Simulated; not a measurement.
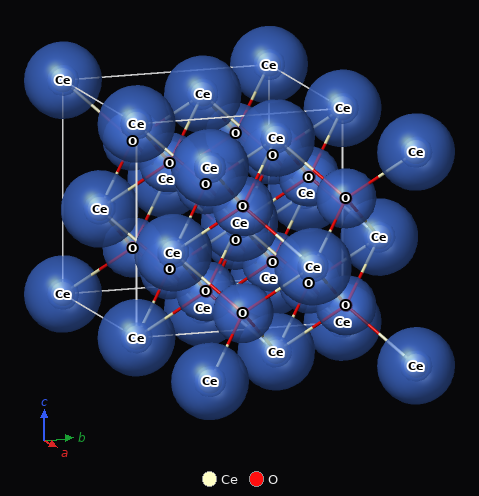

Figure. CeO₂. Isosurface of the valence electron density at 1 e/Å³ (blue), seen slightly off an axis. Sticks mark near contacts.

Space group Fm-3m; computed pressure about 6 GPa in this cell; the SCF solution may not be the lowest one; no Hubbard U on the f states and no spin–orbit coupling; the program warned that a starting moment wasn't kept; spin-polarised, but the moments vanished.

Level of theory: Kohn-Sham DFT of a periodic cell, RPBE, built-in PAW.

In a PAW calculation such maps are meaningful between the atoms, not at the nuclei.

Q: How is the density connected at this value?

A: At this value the density breaks into separate islands; it holds about 65 % of the electrons treated as valence (semicore included). It bridges none of the near contacts. It is pinched off along the shortest Ce–O (2.36 Å) contacts. On the grid the lowest density along these lines, outside the cores, is 0.47 e/Å³ (Ce–O, 2.36 Å).

Time and hardware: the RPBE single point behind this (3 atoms in its input) took 1.4 s of wall time on 2 threads of AMD EPYC 9B45 (Zen 5), with a peak memory of 0.45 GiB. The host was shared, and the program was a development build.
